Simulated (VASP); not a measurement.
# HoSb: crystal structure

HoSb (space group Fm3̄m, No. 225), with a = 6.184 Å. Cell and atoms were relaxed with r²SCAN+U in VASP.

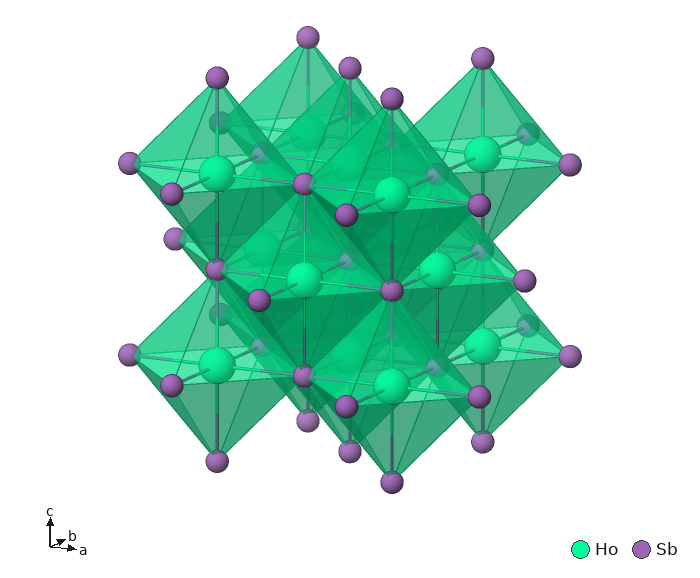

The Ho atoms sit inside the shaded polyhedra. The frame is the conventional cell. Atoms beyond the cell are drawn where they complete the neighbours of those inside.

Each Ho has six Sb neighbours, 3.09 Å away, at the corners of a regular octahedron. The HoSb₆ octahedra share edges and corners with one another. Each Sb is bound to six Ho. The bonds link all atoms into one three-dimensional net.

The conventional cell holds 4 formula units in 236.5 Å³, which makes a density of 8.05 g/cm³. The relaxed cell's volume is 2.7 % larger than the measured one.

The run (VASP, cell relaxation, r2SCAN+U, spin-polarised, HoSb, 2 atoms, k-mesh 6×6×6, cutoff 450 eV) took 8.1 min on 2 MPI ranks of AMD EPYC 7R43 (Zen 3), shared host.
